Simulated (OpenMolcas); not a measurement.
## Ni⁴⁺: multiconfigurational calculation

Ni⁴⁺, among 6 point charges of −1 e at 1.75 Å, octahedron (Oh), whose field is part of the energies. Computed at this level: state-averaged SS-CASPT2, IPEA shift 0.25, imaginary shift 0.1 hartree, closed shells 3s 3p correlated, active space 6 electrons in the shell 3d, basis ANO-RCC-VDZP, DKH2 scalar Hamiltonian, spin-orbit coupling by RASSI with atomic mean-field integrals (OpenMolcas).

Input:
```
&GATEWAY
Coord
1

Ni 0.0 0.0 0.0
Basis=ANO-RCC-VDZP
Group=XYZ
NoMove
AngMom=0.0 0.0 0.0
AMFI
XField
3 Angstrom 0
1.750000 0.000000 0.000000 -1.000000
0.000000 1.750000 0.000000 -1.000000
0.000000 0.000000 1.750000 -1.000000
&SEWARD
&RASSCF
FileOrb=start.orb
Symmetry=1
Spin=5
nActEl=6 0 0
Inactive=3 6
Ras2=5 0
CIRoot=5 5 1
SDav=5
CIMx=300
Iter=120 100
PrWF=0.3
OrbListing=Nothing
MaxOrb=0
>>> COPY $Project.JobIph JOB001
&RASSCF
FileOrb=start.orb
Symmetry=1
Spin=3
nActEl=6 0 0
Inactive=3 6
Ras2=5 0
CIRoot=45 45 1
SDav=45
CIMx=300
Iter=120 100
PrWF=0.3
OrbListing=Nothing
MaxOrb=0
>>> COPY $Project.JobIph JOB002
&RASSCF
FileOrb=start.orb
Symmetry=1
Spin=1
nActEl=6 0 0
Inactive=3 6
Ras2=5 0
CIRoot=50 50 1
SDav=50
CIMx=300
Iter=120 100
PrWF=0.3
OrbListing=Nothing
MaxOrb=0
>>> COPY $Project.JobIph JOB003
&RASSI
NrOfJobIphs=3 5 45 50
1 2 3 4 5
1 2 3 4 5 6 7 8 9 10 11 12 13 14 15 16 17 18 19 20 21 22 23 24 25 26 27
28 29 30 31 32 33 34 35 36 37 38 39 40 41 42 43 44 45
1 2 3 4 5 6 7 8 9 10 11 12 13 14 15 16 17 18 19 20 21 22 23 24 25 26 27
28 29 30 31 32 33 34 35 36 37 38 39 40 41 42 43 44 45 46 47 48 49 50
IphNames
JOB001
JOB002
JOB003
EJob
SpinOrbit
DIPRint=1.0
SOCoupling=1000.0
Subsets=2
Property=9
'ANGMOM' 1 'ANGMOM' 2 'ANGMOM' 3 'MLTPL  1' 1 'MLTPL  1' 2 'MLTPL  1' 3
'AMFI' 1 'AMFI' 2 'AMFI' 3
SOProperty=3
'ANGMOM' 1 'ANGMOM' 2 'ANGMOM' 3
>>> COPY JOB001 $Project.JobIph
&CASPT2
Multistate=5 1 2 3 4 5
NoMult
Frozen=2 3
IPEA=0.25
Imaginary=0.1
MaxIter=60
WThr=0.0 0.3 0.05
PrWF=0.5
NoMix
>>> COPY JOB002 $Project.JobIph
&CASPT2
Multistate=45 1 2 3 4 5 6 7 8 9 10 11 12 13 14 15 16 17 18 19 20 21 22
23 24 25 26 27 28 29 30 31 32 33 34 35 36 37 38 39 40 41 42 43 44 45
NoMult
Frozen=2 3
IPEA=0.25
Imaginary=0.1
MaxIter=60
WThr=0.0 0.3 0.05
PrWF=0.5
NoMix
>>> COPY JOB003 $Project.JobIph
&CASPT2
Multistate=50 1 2 3 4 5 6 7 8 9 10 11 12 13 14 15 16 17 18 19 20 21 22
23 24 25 26 27 28 29 30 31 32 33 34 35 36 37 38 39 40 41 42 43 44 45 46
47 48 49 50
NoMult
Frozen=2 3
IPEA=0.25
Imaginary=0.1
MaxIter=60
WThr=0.0 0.3 0.05
PrWF=0.5
NoMix
```

The file start.orb holds starting orbitals from an earlier step. A driver script formed the levels outside the program, from RASSI's spin-orbit matrix and the CASPT2 energies (for multi-state variants, the effective Hamiltonian), averaged over the components of each term or state. The log and the time are those of the CASPT2 step.

Run as:
```bash
OMP_NUM_THREADS=1 MOLCAS_MEM=1689 MOLCAS_PROJECT=a pymolcas a.inp > a.log  # once for each step of the input, in one work folder
```

Log (extracts):
```
--- CASPT2 ---
Orbital specifications:
      -----------------------

      Symmetry species                           1   2
                                                ag  au
      Frozen orbitals                            2   3
      Inactive orbitals                          1   3
      Active orbitals                            5   0
      Secondary orbitals                         7  13
      Deleted orbitals                           0   0
      Number of basis functions                 15  19
Type of calculation                        SS-CASPT2
      Fock operator                              state-specific
      IPEA shift                                 0.25
      Real shift                                 0.00
      Imaginary shift                            0.10
      The input orbitals will be transformed to quasi-canonical
Reference energy:       -1522.2642179741
      E2 (Non-variational):      -0.2952559258
      Shift correction:          -0.0000520432
      E2 (Variational):          -0.2953079690
      Total energy:           -1522.5595259431
      Residual norm:              0.0000004443
      Reference weight:           0.96494
      Contributions to the CASPT2 correlation energy
      Active & Virtual Only:         -0.0848340572
      One Inactive Excited:          -0.1470637593
      Two Inactive Excited:          -0.0633581093
Reference energy:       -1522.2642179741
      E2 (Non-variational):      -0.2952543136
      Shift correction:          -0.0000520196
      E2 (Variational):          -0.2953063332
      Total energy:           -1522.5595243074
      Residual norm:              0.0000004424
      Reference weight:           0.96495
      Contributions to the CASPT2 correlation energy
      Active & Virtual Only:         -0.0848324684
      One Inactive Excited:          -0.1470637013
      Two Inactive Excited:          -0.0633581440
::    CASPT2 Root  1     Total energy:  -1522.55952594
::    CASPT2 Root  2     Total energy:  -1522.55952431
::    CASPT2 Root  3     Total energy:  -1522.55952479
::    CASPT2 Root  4     Total energy:  -1522.54838039
::    CASPT2 Root  5     Total energy:  -1522.54837824
--- CASPT2 ---
Orbital specifications:
      -----------------------

      Symmetry species                           1   2
                                                ag  au
      Frozen orbitals                            2   3
      Inactive orbitals                          1   3
      Active orbitals                            5   0
      Secondary orbitals                         7  13
      Deleted orbitals                           0   0
      Number of basis functions                 15  19
Type of calculation                        SS-CASPT2
      Fock operator                              state-specific
      IPEA shift                                 0.25
      Real shift                                 0.00
      Imaginary shift                            0.10
      The input orbitals will be transformed to quasi-canonical
Reference energy:       -1522.1342728922
      E2 (Non-variational):      -0.2985489931
      Shift correction:          -0.0000512980
      E2 (Variational):          -0.2986002911
      Total energy:           -1522.4328731833
      Residual norm:              0.0000001612
      Reference weight:           0.96478
      Contributions to the CASPT2 correlation energy
      Active & Virtual Only:         -0.0839707002
      One Inactive Excited:          -0.1562104530
      Two Inactive Excited:          -0.0583678399
Reference energy:       -1522.1342728922
      E2 (Non-variational):      -0.2984904238
      Shift correction:          -0.0000512696
      E2 (Variational):          -0.2985416934
      Total energy:           -1522.4328145855
      Residual norm:              0.0000001645
      Reference weight:           0.96479
      Contributions to the CASPT2 correlation energy
      Active & Virtual Only:         -0.0839531950
      One Inactive Excited:          -0.1561748707
      Two Inactive Excited:          -0.0583623581
::    CASPT2 Root  1     Total energy:  -1522.43287318
::    CASPT2 Root  2     Total energy:  -1522.43281459
::    CASPT2 Root  3     Total energy:  -1522.43293289
::    CASPT2 Root  4     Total energy:  -1522.42999611
::    CASPT2 Root  5     Total energy:  -1522.42983833
::    CASPT2 Root  6     Total energy:  -1522.42971451
::    CASPT2 Root  7     Total energy:  -1522.42714819
::    CASPT2 Root  8     Total energy:  -1522.42744670
::    CASPT2 Root  9     Total energy:  -1522.42742076
::    CASPT2 Root 10     Total energy:  -1522.42335627
::    CASPT2 Root 11     Total energy:  -1522.42358355
::    CASPT2 Root 12     Total energy:  -1522.43056229
::    CASPT2 Root 13     Total energy:  -1522.43058889
::    CASPT2 Root 14     Total energy:  -1522.43057344
::    CASPT2 Root 15     Total energy:  -1522.41809654
::    CASPT2 Root 16     Total energy:  -1522.41805634
::    CASPT2 Root 17     Total energy:  -1522.41805038
::    CASPT2 Root 18     Total energy:  -1522.41610889
::    CASPT2 Root 19     Total energy:  -1522.41606962
::    CASPT2 Root 20     Total energy:  -1522.41601041
::    CASPT2 Root 21     Total energy:  -1522.41570298
::    CASPT2 Root 22     Total energy:  -1522.40319011
::    CASPT2 Root 23     Total energy:  -1522.40322127
::    CASPT2 Root 24     Total energy:  -1522.40321325
::    CASPT2 Root 25     Total energy:  -1522.39662661
::    CASPT2 Root 26     Total energy:  -1522.39639895
::    CASPT2 Root 27     Total energy:  -1522.39222496
::    CASPT2 Root 28     Total energy:  -1522.39198947
::    CASPT2 Root 29     Total energy:  -1522.39206237
::    CASPT2 Root 30     Total energy:  -1522.39186927
--- CASPT2 ---
Orbital specifications:
      -----------------------

      Symmetry species                           1   2
                                                ag  au
      Frozen orbitals                            2   3
      Inactive orbitals                          1   3
      Active orbitals                            5   0
      Secondary orbitals                         7  13
      Deleted orbitals                           0   0
      Number of basis functions                 15  19
Type of calculation                        SS-CASPT2
      Fock operator                              state-specific
      IPEA shift                                 0.25
      Real shift                                 0.00
      Imaginary shift                            0.10
      The input orbitals will be transformed to quasi-canonical
Reference energy:       -1522.0744510719
      E2 (Non-variational):      -0.2944331213
      Shift correction:          -0.0000469911
      E2 (Variational):          -0.2944801124
      Total energy:           -1522.3689311843
      Residual norm:              0.0000000604
      Reference weight:           0.96628
      Contributions to the CASPT2 correlation energy
      Active & Virtual Only:         -0.0824381454
      One Inactive Excited:          -0.1536673949
      Two Inactive Excited:          -0.0583275810
Reference energy:       -1522.0701204661
      E2 (Non-variational):      -0.2970721835
      Shift correction:          -0.0000492725
      E2 (Variational):          -0.2971214561
      Total energy:           -1522.3672419221
      Residual norm:              0.0000001063
      Reference weight:           0.96543
      Contributions to the CASPT2 correlation energy
      Active & Virtual Only:         -0.0826922936
      One Inactive Excited:          -0.1580157139
      Two Inactive Excited:          -0.0563641761
::    CASPT2 Root  1     Total energy:  -1522.36893118
::    CASPT2 Root  2     Total energy:  -1522.36724192
::    CASPT2 Root  3     Total energy:  -1522.36831745
::    CASPT2 Root  4     Total energy:  -1522.36857356
::    CASPT2 Root  5     Total energy:  -1522.36483844
::    CASPT2 Root  6     Total energy:  -1522.36474430
::    CASPT2 Root  7     Total energy:  -1522.36482827
::    CASPT2 Root  8     Total energy:  -1522.35952067
::    CASPT2 Root  9     Total energy:  -1522.35937296
::    CASPT2 Root 10     Total energy:  -1522.35837055
::    CASPT2 Root 11     Total energy:  -1522.35712120
::    CASPT2 Root 12     Total energy:  -1522.35710543
::    CASPT2 Root 13     Total energy:  -1522.35695538
::    CASPT2 Root 14     Total energy:  -1522.36197202
::    CASPT2 Root 15     Total energy:  -1522.35925514
::    CASPT2 Root 16     Total energy:  -1522.35867361
::    CASPT2 Root 17     Total energy:  -1522.35864093
::    CASPT2 Root 18     Total energy:  -1522.35500792
::    CASPT2 Root 19     Total energy:  -1522.35528664
::    CASPT2 Root 20     Total energy:  -1522.34796141
::    CASPT2 Root 21     Total energy:  -1522.34806906
::    CASPT2 Root 22     Total energy:  -1522.34811610
::    CASPT2 Root 23     Total energy:  -1522.33214683
::    CASPT2 Root 24     Total energy:  -1522.33217319
::    CASPT2 Root 25     Total energy:  -1522.33211243
::    CASPT2 Root 26     Total energy:  -1522.33212442
::    CASPT2 Root 27     Total energy:  -1522.32115420
::    CASPT2 Root 28     Total energy:  -1522.32114050
::    CASPT2 Root 29     Total energy:  -1522.28341851
::    CASPT2 Root 30     Total energy:  -1522.28076134
```

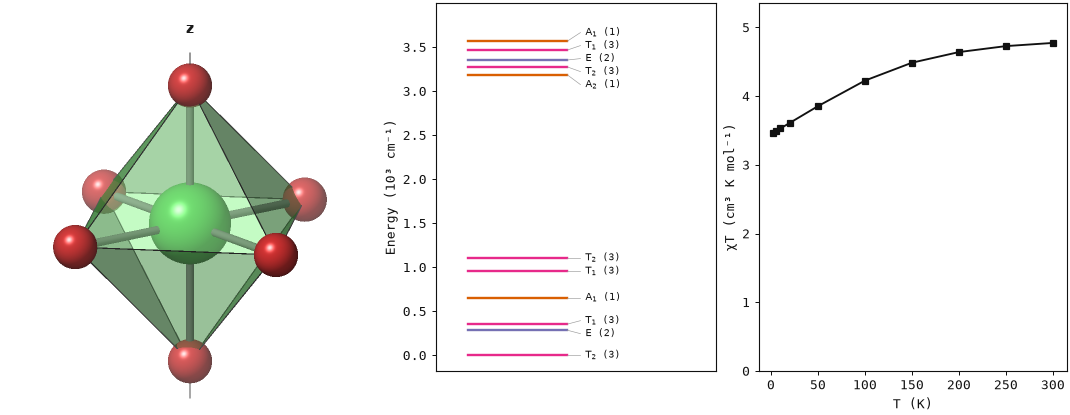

Ni⁴⁺ (3d⁶) among 6 point charges of −1 e at 1.75 Å, arranged as: octahedron (Oh), with its levels and susceptibility. Labels give the representation in O, Td, D4 or D3 as the site allows (double group for half-integer spin) where it could be assigned and, in brackets, the degeneracy; spin-free states, where drawn, share the zero of the spin-orbit levels. Powder susceptibility by Van Vleck's formula. The ground level is T₂, 3-fold degenerate, 100 % from states of spin multiplicity 5. The next level lies at 285 cm⁻¹ (E). χT is 3.46 cm³ K mol⁻¹ at 2 K and 4.77 at 300 K, an effective moment of 6.18 μB.

Key numbers:

- outcome: converged; degenerate states are split by up to 292 cm⁻¹
- energy of the lowest spin-free term: −1522.55953 hartree
- energy of the lowest spin-orbit level: −1522.56314 hartree
- CASPT2 correlation energy: −0.2953 hartree
- largest spread among components of a term: 292.3 cm⁻¹
- lowest reference weight: 0.955
- hardware: 1 CPU thread, shared host
- wall time: 4.8 s

Notes:

The components of ¹T1, which symmetry makes degenerate, are split by 292 cm⁻¹ in CASPT2, and those of 10 more by over 50 cm⁻¹. This is an artefact; the levels of such states rest on averages and are uncertain by about as much. Caveats: point charges lack covalency, field too small at true ligand charges; small active space favours high spin, ground spin may be wrong.
